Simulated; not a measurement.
# BaGe₂ seen along its three axes

BaGe₂, orthorhombic, space group Pnma (No. 62); a = 8.983 Å, b = 6.740 Å and c = 11.444 Å. This is the relaxed structure, by PBEsol.

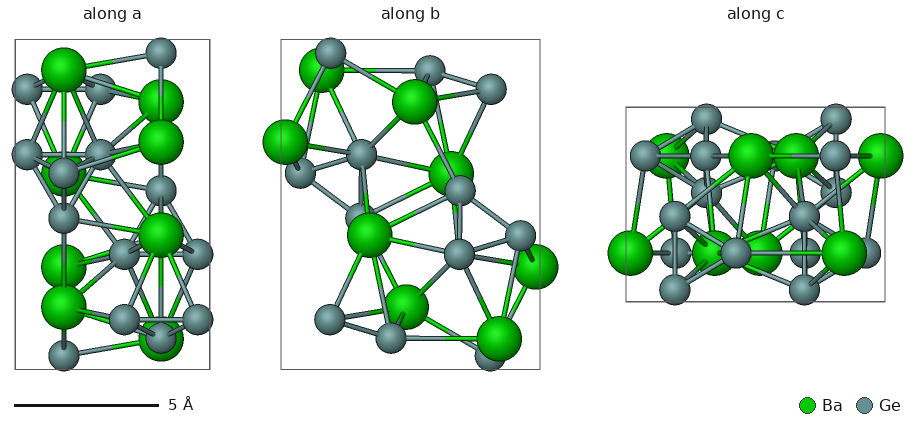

All three outlines are rectangles: b and c (6.74 by 11.44 Å) down a, a and c (8.98 by 11.44 Å) down b and a and b (8.98 by 6.74 Å) down c.

The run says nothing on whether this crystal structure is the stable one.

Run time: 3.1 min on 4 threads of AMD EPYC 7R43 (Zen 3), shared host (cell relaxation, PBEsol, BaGe2, 24 atoms, k-mesh 3×4×3, cutoff 420 eV).
